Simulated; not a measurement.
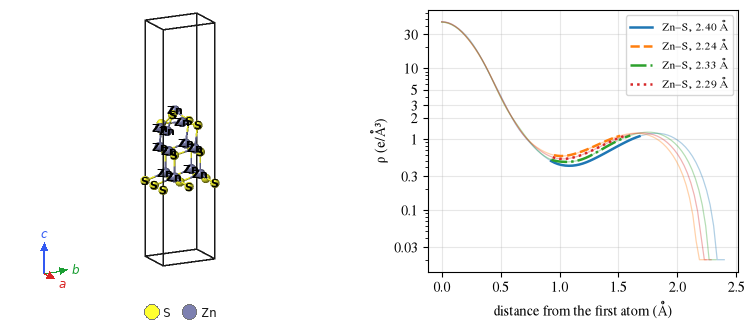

Figure 1: ZnS (slab). Valence charge density (pseudo) along straight lines between neighbouring atoms. Thin, pale parts lie inside the atomic spheres. The structure is drawn too.

Not relaxed (largest force 1.0 eV/Å).

Computed with an electronic-structure code, DFT PBE+D3(BJ), scalar-relativistic, plane waves, PAW.

In a PAW calculation such maps are meaningful between the atoms, not at the nuclei.

Question: What can be read from the curves?

Answer: Zn–S (2.40 Å): ρ at the midpoint is about 0.45 e/Å³.
Zn–S (2.24 Å): the density is about 0.62 e/Å³ at the midpoint.
Zn–S (2.33 Å): the density is about 0.5 e/Å³ at the midpoint.
Zn–S (2.29 Å): the density is about 0.57 e/Å³ at the midpoint.

The PBE+D3(BJ) single point behind this (24 atoms in its input) took 29 s on 4 threads of Intel Xeon 6975P-C (Granite Rapids), with a peak memory of 3.1 GiB. The host was shared, and the program was a development build.
